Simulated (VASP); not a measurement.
## SnS2 (Berndtite-2T): what each functional gives, and what it costs

Wanted: bands and gap of SnS2 (Berndtite-2T) from one functional after another. The levels: LDA, PBEsol, PBE, TB-mBJ, BLYP, HSE06, B3LYP, HSEsol, PBE0, PBE + SOC, HSE06 + SOC and TB-mBJ + SOC. LASPH is on for some levels and off for others; the table marks which. The start is a cell from a database of measured crystal structures.

Method: LDA; plane waves and PAW (Sn_d, S), in the first sound run; inputs show where later runs differ, in VASP 6.6.1.

The database entry behind the starting cell differs from later determinations by our own check (c about 0.5 % short), so it need not match the best structure at ambient conditions.

**1. Set-up**

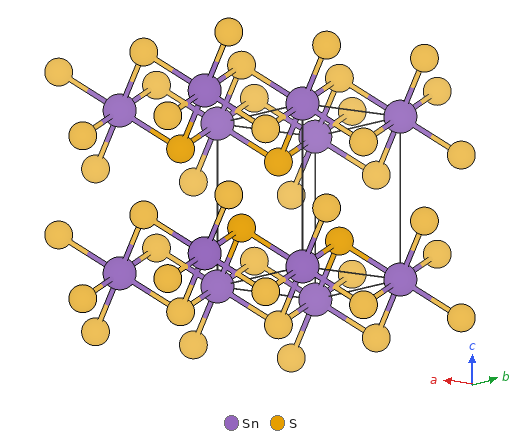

Start, viewed from a free direction; tin purple, sulfur orange. 2×1×1 cells are drawn. Some periodic images of atoms are drawn too.

**2. Bands with LDA, k 4×4×3**

The mesh alone shows little of the dispersion and can miss band extrema, so KPOINTS_OPT adds a path through the symmetry points after the self-consistent cycle. LDA, the lowest rung, knows the local density alone.

File INCAR:

```
SYSTEM = SnS2
PREC = Accurate
ENCUT = 400
EDIFF = 1E-06
NELM = 100
ISMEAR = 0
SIGMA = 0.02
LREAL = .FALSE.
ALGO = Normal
GGA = CA
NBANDS = 26
LORBIT = 11
LWAVE = .FALSE.
LCHARG = .FALSE.
KPAR = 4
```

File POSCAR:

```
SnS2
1.0
    3.6390000000      0.0000000000      0.0000000000
   -1.8195000000      3.1514664444      0.0000000000
    0.0000000000      0.0000000000      5.8680000000
Sn S
1 2
Direct
    0.0000000000      0.0000000000      0.0000000000
    0.3333333333      0.6666666667      0.2500000000
    0.6666666667      0.3333333333      0.7500000000
```

File KPOINTS:

```
Automatic mesh
0
Gamma
4 4 3
0 0 0
```

File KPOINTS_OPT:

```
Line mode
16
Line-mode
Reciprocal
  0.00000000   0.00000000   0.00000000 GAMMA
  0.50000000   0.00000000   0.00000000 M

  0.50000000   0.00000000   0.00000000 M
  0.33333333   0.33333333   0.00000000 K

  0.33333333   0.33333333   0.00000000 K
  0.00000000   0.00000000   0.00000000 GAMMA

  0.00000000   0.00000000   0.00000000 GAMMA
  0.00000000   0.00000000   0.50000000 A

  0.00000000   0.00000000   0.50000000 A
  0.50000000   0.00000000   0.50000000 L

  0.50000000   0.00000000   0.50000000 L
  0.33333333   0.33333333   0.50000000 H

  0.33333333   0.33333333   0.50000000 H
  0.00000000   0.00000000   0.50000000 A

  0.50000000   0.00000000   0.50000000 L
  0.50000000   0.00000000   0.00000000 M

  0.33333333   0.33333333   0.00000000 K
  0.33333333   0.33333333   0.50000000 H
```

Potentials, in the order of the species: Sn_d and S (PBE family, release 64).

Started as:

```bash
mpirun -np 4 vasp_std
```

Numbers of over 12 decimals in the logs are rounded to 6 here.

Log:

```text
[banner, memory and clock lines left out]
running    4 mpi-ranks, on    1 nodes
 distrk:  each k-point on    1 cores,    4 groups
 distr:  one band on    1 cores,    1 groups

 POSCAR found type information on POSCAR SnS
 POSCAR found :  2 types and       3 ions
|                                                                             |
|               ----> ADVICE to this user running VASP <----                  |
|                                                                             |
|     You enforced a specific xc type in the INCAR file but a different       |
|     [... a line on the potential file left out ...]
|     I HOPE YOU KNOW WHAT YOU ARE DOING!                                     |
|                                                                             |

 LDA part: xc-table for (Slater(with rela. corr.)+CA(PZ))
 , standard interpolation
 POSCAR, INCAR and KPOINTS ok, starting setup
 FFT: planning ... GRIDC
 FFT: planning ... GRID_SOFT
 FFT: planning ... GRID
 WAVECAR not read
 entering main loop
       N       E                     dE             d eps       ncg     rms          rms(c)
DAV:   1     0.188452131489E+03    0.18845E+03   -0.97964E+03   514   0.988E+02
DAV:   2     0.849814455026E+01   -0.17995E+03   -0.16913E+03   520   0.321E+02
DAV:   3    -0.147400853307E+02   -0.23238E+02   -0.22937E+02   576   0.925E+01
DAV:   4    -0.155510809679E+02   -0.81100E+00   -0.80985E+00   560   0.189E+01
DAV:   5    -0.155729896114E+02   -0.21909E-01   -0.21904E-01   658   0.308E+00    0.804E+00
DAV:   6    -0.150956781163E+02    0.47731E+00   -0.74056E-01   686   0.869E+00    0.548E+00
DAV:   7    -0.150538132040E+02    0.41865E-01   -0.20855E-01   610   0.272E+00    0.161E+00
DAV:   8    -0.150497742538E+02    0.40390E-02   -0.22247E-02   672   0.115E+00    0.603E-01
DAV:   9    -0.150493776995E+02    0.39655E-03   -0.17455E-03   568   0.264E-01    0.148E-01
DAV:  10    -0.150493656017E+02    0.12098E-04   -0.21069E-04   600   0.693E-02    0.584E-02
DAV:  11    -0.150493698169E+02   -0.42151E-05   -0.17763E-05   538   0.224E-02    0.115E-02
DAV:  12    -0.150493696008E+02    0.21609E-06   -0.89274E-07   416   0.573E-03
   1 F= -.15049370E+02 E0= -.15049370E+02  d E =-.129257E-15
 Start KPOINTS_OPT (optional k-point list driver)
k-point batch [1-9\144]
       N       E                     dE             ncg
DAV:   1     0.405181917409E+03   -0.71377E+03      538
DAV:   2    -0.121851816782E+04   -0.16237E+04      504
DAV:   3    -0.142800360658E+04   -0.20949E+03      576
DAV:   4    -0.143516224292E+04   -0.71586E+01      584
DAV:   5    -0.143533952321E+04   -0.17728E+00      588
DAV:   6    -0.143534721785E+04   -0.76946E-02      612
DAV:   7    -0.143534759446E+04   -0.37661E-03      678
DAV:   8    -0.143534759647E+04   -0.20139E-05      538
DAV:   9    -0.143534759656E+04   -0.84117E-07      444
[...]
k-point batch [136-144\144]
       N       E                     dE             ncg
DAV:   1     0.256513290961E+03   -0.75541E+04      534
DAV:   2    -0.134970805747E+04   -0.16062E+04      516
DAV:   3    -0.155484375574E+04   -0.20514E+03      570
DAV:   4    -0.156184726928E+04   -0.70035E+01      544
DAV:   5    -0.156203695047E+04   -0.18968E+00      656
DAV:   6    -0.156204216189E+04   -0.52114E-02      584
DAV:   7    -0.156204253359E+04   -0.37170E-03      728
DAV:   8    -0.156204253502E+04   -0.14271E-05      512
DAV:   9    -0.156204253505E+04   -0.31415E-07      416
```

The job ended after 46 s (4 MPI ranks of AMD EPYC 7R43, shared host; peak memory 0.52 GiB).

Lines that name or quote the potential files are left out of all logs, and their timing lines are given in words.

From OUTCAR (step 2):

```text
ion  position               nearest neighbor table
   1  0.000  0.000  0.000-   2 2.56   3 2.56   3 2.56   2 2.56   3 2.56   2 2.56
   2  0.333  0.667  0.250-   1 2.56   1 2.56   1 2.56
   3  0.667  0.333  0.750-   1 2.56   1 2.56   1 2.56

  LATTYP: Found a hexagonal cell.
 ALAT       =     3.6390000000
 C/A-ratio  =     1.6125309151

 Subroutine GETGRP returns: Found 12 space group operations
 (whereof 12 operations were pure point group operations)

The static configuration has the point symmetry D_3d.

 Found      9 irreducible k-points:

   k-points           NKPTS =      9   k-points in BZ     NKDIM =      9   number of bands    NBANDS=     26

   dimension x,y,z NGX =    24 NGY =   24 NGZ =   40
   dimension x,y,z NGXF=    48 NGYF=   48 NGZF=   80

   ENCUT  =  400.0 eV  29.40 Ry    5.42 a.u.   5.93  5.93  9.57*2*pi/ulx,y,z

   NELECT =      26.0000    total number of electrons

 k-points in reciprocal lattice and weights: Automatic mesh
   0.00000000  0.00000000  0.00000000       0.021
   0.25000000  0.00000000  0.00000000       0.125
   0.50000000  0.00000000  0.00000000       0.062
   0.25000000  0.25000000  0.00000000       0.125
   0.00000000  0.00000000  0.33333333       0.042
   0.25000000  0.00000000  0.33333333       0.125
   0.00000000  0.25000000  0.33333333       0.125
   0.50000000  0.00000000  0.33333333       0.125
   0.25000000  0.25000000  0.33333333       0.250

 average (electrostatic) potential at core
       1-101.4510       2 -85.6870       3 -85.6870

 E-fermi :   4.7325

 k-point     1 :       0.0000    0.0000    0.0000
  band No.  band energies     occupation
    ...
      9       3.9560      2.00000
     10       3.9560      2.00000
     11       4.2602      2.00000
     12       4.2602      2.00000
     13       4.6262      2.00000
     14       6.3903      0.00000
     15       8.0705      0.00000
     16       9.9130      0.00000
     17       9.9130      0.00000
     18      13.4762      0.00000
    ...

 k-point     2 :       0.2500    0.0000    0.0000
  band No.  band energies     occupation
    ...
      9       1.0514      2.00000
     10       2.3688      2.00000
     11       2.7039      2.00000
     12       4.4288      2.00000
     13       4.4816      2.00000
     14       7.1120      0.00000
     15       9.1308      0.00000
     16      10.6637      0.00000
     17      10.7832      0.00000
     18      11.6850      0.00000
    ...

 k-point     3 :       0.5000    0.0000    0.0000
  band No.  band energies     occupation
    ...
      9       0.1374      2.00000
     10       1.7901      2.00000
     11       1.9990      2.00000
     12       3.5121      2.00000
     13       4.3336      2.00000
     14       6.2127      0.00000
     15       8.9003      0.00000
     16      10.3841      0.00000
     17      10.6180      0.00000
     18      12.1439      0.00000
    ...

  Total        0.1028766      0.1028766     -0.3561454      0.0000000      0.0000000      0.0000000
  in kB        2.4493030      2.4493030     -8.4791642      0.0000000      0.0000000      0.0000000
  external PRESSURE =      -1.1935194 kB  Pullay stress =       0.0000000 kB

  energy-cutoff  :      400.00
  volume of cell :       67.30
      direct lattice vectors                 reciprocal lattice vectors
     3.639000000  0.000000000  0.000000000     0.274800769  0.158656298  0.000000000
    -1.819500000  3.151466444  0.000000000     0.000000000  0.317312596  0.000000000
     0.000000000  0.000000000  5.868000000     0.000000000  0.000000000  0.170415815

 POSITION                                       TOTAL-FORCE (eV/Angst)
 -----------------------------------------------------------------------------------
      0.00000      0.00000      0.00000         0.000000      0.000000      0.000000
     -0.00000      2.10098      1.46700        -0.000000      0.000000     -0.033408
      1.81950      1.05049      4.40100        -0.000000     -0.000000      0.033408
 -----------------------------------------------------------------------------------
    total drift:                               -0.000000      0.000000      0.000000

  FREE ENERGIE OF THE ION-ELECTRON SYSTEM (eV)
  ---------------------------------------------------
  free  energy   TOTEN  =       -15.0493696008 eV

  energy  without entropy=      -15.0493696008  energy(sigma->0) =      -15.04936960

 total charge
# of ion       s       p       d       tot
------------------------------------------
    1        1.025   1.079  10.160  12.264
    2        1.354   2.311   0.000   3.666
    3        1.354   2.311   0.000   3.666
--------------------------------------------------
tot          3.733   5.702  10.160  19.595

[... 3 further parts left out ...]
```

Spin-orbit coupling is off here; with elements this heavy it splits and shifts levels by tenths of an eV or more. The PAW data sets were made with PBE, though LDA sets exist; this is a small mismatch.

Numbers from this step:

```yaml
scf_cycles: 12
electrons: 26
bands: 26
irreducible_k_points: 9
symmetry_operations: 12
free_energy_toten: -15.05 eV
fermi_energy: 4.732 eV
pressure: -0.1194 GPa
metallic: no
least_gap_on_mesh_and_path: 1.249 eV
least_direct_gap_on_mesh_and_path: 1.764 eV
valence_top_at_k: 0.06667, 0.06667, 0
conduction_bottom_at_k: 0.5, 0, 0.3333
least_direct_gap_at_k: 0, 0, 0
```

The electronic bands at the labelled points (eV, zero at the valence-band top; v1 is the highest filled band, c1 the lowest empty one):

```tsv
point	v4	v3	v2	v1	c1	c2	c3	c4
Γ	-0.68	-0.38	-0.38	-0.01	1.75	3.43	5.27	5.27
M	-2.85	-2.64	-1.13	-0.31	1.57	4.26	5.74	5.98
K	-3.67	-3.33	-1.50	-1.50	1.86	6.87	6.87	7.63
Γ	-0.68	-0.38	-0.38	-0.01	1.75	3.43	5.27	5.27
A	-0.77	-0.77	-0.23	-0.23	2.98	3.51	5.00	5.00
L	-2.47	-1.88	-0.79	-0.68	1.33	4.47	5.33	6.25
H	-4.21	-3.73	-0.37	-0.37	2.97	5.17	5.17	6.92
A	-0.77	-0.77	-0.23	-0.23	2.98	3.51	5.00	5.00
jump to L	-2.47	-1.88	-0.79	-0.68	1.33	4.47	5.33	6.25
M	-2.85	-2.64	-1.13	-0.31	1.57	4.26	5.74	5.98
jump to K	-3.67	-3.33	-1.50	-1.50	1.86	6.87	6.87	7.63
H	-4.21	-3.73	-0.37	-0.37	2.97	5.17	5.17	6.92
```

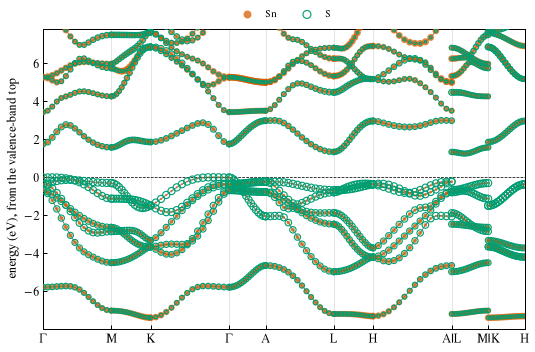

Electronic bands along the path; dots are coloured as in the legend, and their area grows with the weight.

The gap is 1.25 eV, indirect.

**3. Bands with PBEsol, k 4×4×3**

This step: PBEsol; plane waves and PAW (Sn_d, S) (VASP 6.6.1).

PBEsol restores the gradient expansion of exchange and is tuned for the cells of solids.

Edit INCAR of step 2 so:

```diff
@@ -9,3 +9,3 @@
 ALGO = Normal
-GGA = CA
+GGA = PS
 NBANDS = 26
```

POSCAR is that of step 2.

KPOINTS is that of step 2.

KPOINTS_OPT is that of step 2.

Started as:

```bash
mpirun -np 4 vasp_std
```

Log:

```text
[banner, memory and clock lines left out]
running    4 mpi-ranks, on    1 nodes
 distrk:  each k-point on    1 cores,    4 groups
 distr:  one band on    1 cores,    1 groups

 POSCAR found type information on POSCAR SnS
 POSCAR found :  2 types and       3 ions
 [... a notice as in an earlier step ...]

 LDA part: xc-table for (Slater+PW92), standard interpolation
 POSCAR, INCAR and KPOINTS ok, starting setup
 FFT: planning ... GRIDC
 FFT: planning ... GRID_SOFT
 FFT: planning ... GRID
 WAVECAR not read
 entering main loop
       N       E                     dE             d eps       ncg     rms          rms(c)
DAV:   1     0.189855812490E+03    0.18986E+03   -0.98113E+03   514   0.990E+02
DAV:   2     0.947011525107E+01   -0.18039E+03   -0.16946E+03   520   0.324E+02
DAV:   3    -0.138183438873E+02   -0.23288E+02   -0.22975E+02   576   0.925E+01
DAV:   4    -0.146380052659E+02   -0.81966E+00   -0.81849E+00   560   0.189E+01
DAV:   5    -0.146593002191E+02   -0.21295E-01   -0.21290E-01   650   0.304E+00    0.865E+00
DAV:   6    -0.142192860275E+02    0.44001E+00   -0.65340E-01   686   0.796E+00    0.593E+00
DAV:   7    -0.141813476994E+02    0.37938E-01   -0.21920E-01   618   0.275E+00    0.165E+00
DAV:   8    -0.141783279902E+02    0.30197E-02   -0.24173E-02   680   0.127E+00    0.577E-01
DAV:   9    -0.141783421320E+02   -0.14142E-04   -0.19133E-03   544   0.271E-01    0.175E-01
DAV:  10    -0.141783368904E+02    0.52416E-05   -0.22131E-04   624   0.777E-02    0.613E-02
DAV:  11    -0.141783651099E+02   -0.28219E-04   -0.38364E-05   514   0.316E-02    0.139E-02
DAV:  12    -0.141783654209E+02   -0.31105E-06   -0.15366E-06   528   0.755E-03
   1 F= -.14178365E+02 E0= -.14178365E+02  d E =-.134246E-11
 Start KPOINTS_OPT (optional k-point list driver)
k-point batch [1-9\144]
       N       E                     dE             ncg
DAV:   1     0.431631171269E+03   -0.68732E+03      538
DAV:   2    -0.119347124686E+04   -0.16251E+04      504
DAV:   3    -0.140174117162E+04   -0.20827E+03      576
DAV:   4    -0.140880839209E+04   -0.70672E+01      582
DAV:   5    -0.140898396104E+04   -0.17557E+00      604
DAV:   6    -0.140899071726E+04   -0.67562E-02      584
DAV:   7    -0.140899115408E+04   -0.43682E-03      686
DAV:   8    -0.140899115722E+04   -0.31395E-05      552
DAV:   9    -0.140899115728E+04   -0.64316E-07      436
[...]
k-point batch [136-144\144]
       N       E                     dE             ncg
DAV:   1     0.284400361099E+03   -0.75262E+04      534
DAV:   2    -0.132418796083E+04   -0.16086E+04      516
DAV:   3    -0.152824442390E+04   -0.20406E+03      570
DAV:   4    -0.153518555119E+04   -0.69411E+01      544
DAV:   5    -0.153537443415E+04   -0.18888E+00      672
DAV:   6    -0.153537869882E+04   -0.42647E-02      584
DAV:   7    -0.153537898572E+04   -0.28690E-03      712
DAV:   8    -0.153537898875E+04   -0.30298E-05      520
DAV:   9    -0.153537898886E+04   -0.10662E-06      432
```

The job ended after 49 s (4 MPI ranks; peak memory 0.51 GiB).

Parts of OUTCAR (step 3):

```text
The static configuration has the point symmetry D_3d.

 Found      9 irreducible k-points:

   NELECT =      26.0000    total number of electrons

 E-fermi :   4.8415

 k-point     1 :       0.0000    0.0000    0.0000
  band No.  band energies     occupation
    ...
      9       4.0948      2.00000
     10       4.0948      2.00000
     11       4.3829      2.00000
     12       4.3829      2.00000
     13       4.7544      2.00000
     14       6.6349      0.00000
     15       8.2620      0.00000
     16      10.1084      0.00000
     17      10.1084      0.00000
     18      13.5997      0.00000
    ...

 k-point     2 :       0.2500    0.0000    0.0000
  band No.  band energies     occupation
    ...
      9       1.2009      2.00000
     10       2.5179      2.00000
     11       2.8439      2.00000
     12       4.5567      2.00000
     13       4.6065      2.00000
     14       7.3061      0.00000
     15       9.3449      0.00000
     16      10.8617      0.00000
     17      10.9730      0.00000
     18      11.8408      0.00000
    ...

  Total        0.7356589      0.7356589      0.3864163      0.0000000      0.0000000      0.0000000
  in kB       17.5146812     17.5146812      9.1998602      0.0000000      0.0000000      0.0000000
  external PRESSURE =      14.7430742 kB  Pullay stress =       0.0000000 kB

 POSITION                                       TOTAL-FORCE (eV/Angst)
 -----------------------------------------------------------------------------------
      0.00000      0.00000      0.00000        -0.000000     -0.000000      0.000000
     -0.00000      2.10098      1.46700        -0.000000      0.000000      0.039624
      1.81950      1.05049      4.40100         0.000000      0.000000     -0.039624
 -----------------------------------------------------------------------------------
    total drift:                               -0.000000      0.000000      0.000000

  FREE ENERGIE OF THE ION-ELECTRON SYSTEM (eV)
  ---------------------------------------------------
  free  energy   TOTEN  =       -14.1783654209 eV

  energy  without entropy=      -14.1783654209  energy(sigma->0) =      -14.17836542

 total charge
# of ion       s       p       d       tot
------------------------------------------
    1        1.017   1.070  10.156  12.242
    2        1.358   2.326   0.000   3.684
    3        1.358   2.326   0.000   3.684
--------------------------------------------------
tot          3.733   5.721  10.156  19.610

[... 8 parts as in an earlier step ...]

[... 5 further parts left out ...]
```

The PAW data sets were made with PBE, which is usual practice but a small mismatch for other functionals.

This step gave:

```yaml
free_energy_toten: -14.18 eV
fermi_energy: 4.841 eV
pressure: 1.474 GPa
least_gap_on_mesh_and_path: 1.326 eV
least_direct_gap_on_mesh_and_path: 1.850 eV
least_direct_gap_at_k: 0.5, 0, 0.2333
```

The electronic bands at the labelled points (eV, zero at the valence-band top; v1 is the highest filled band, c1 the lowest empty one):

```tsv
point	v4	v3	v2	v1	c1	c2	c3	c4
Γ	-0.67	-0.38	-0.38	-0.01	1.87	3.50	5.34	5.34
M	-2.83	-2.63	-1.10	-0.31	1.63	4.34	5.78	6.04
K	-3.66	-3.31	-1.48	-1.48	1.94	6.92	6.92	7.70
Γ	-0.67	-0.38	-0.38	-0.01	1.87	3.50	5.34	5.34
A	-0.76	-0.76	-0.24	-0.24	3.07	3.58	5.08	5.08
L	-2.46	-1.87	-0.78	-0.67	1.41	4.55	5.41	6.24
H	-4.19	-3.70	-0.37	-0.37	3.03	5.25	5.25	7.01
A	-0.76	-0.76	-0.24	-0.24	3.07	3.58	5.08	5.08
jump to L	-2.46	-1.87	-0.78	-0.67	1.41	4.55	5.41	6.24
M	-2.83	-2.63	-1.10	-0.31	1.63	4.34	5.78	6.04
jump to K	-3.66	-3.31	-1.48	-1.48	1.94	6.92	6.92	7.70
H	-4.19	-3.70	-0.37	-0.37	3.03	5.25	5.25	7.01
```

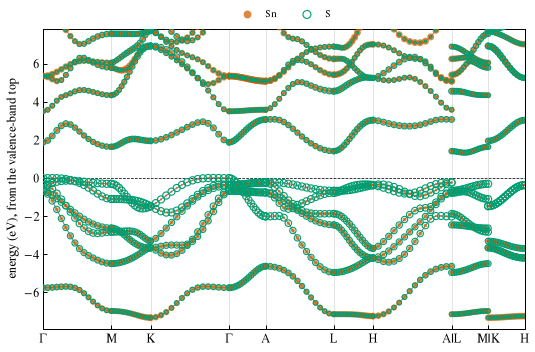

Electronic bands along the path; dots are coloured as in the legend, and their area grows with the weight.

The gap is 1.33 eV, indirect. Against LDA that is +0.08 eV; the cost is about the same.

(Part 1 of 6 ends here.)

[Lines on the potential files, build, host, timing and source positions are cut from VASP's logs without a mark.]

[Logs are printed without paths, hosts, clocks, repeated set-up lines and the standing remarks that a program may print on its own settings, such as how far it seeks lower states.]

[Hosts, paths, dates, database ids (printed as entryN), source tags and the programs' standing remarks are cut or masked in the printed files.]

[A measured line is paired with the nearest computed mode of its activity, which favours agreement.]

[In band tables of VASP the shares of atoms and orbitals are scaled to a sum of 1 inside the atoms' spheres.]
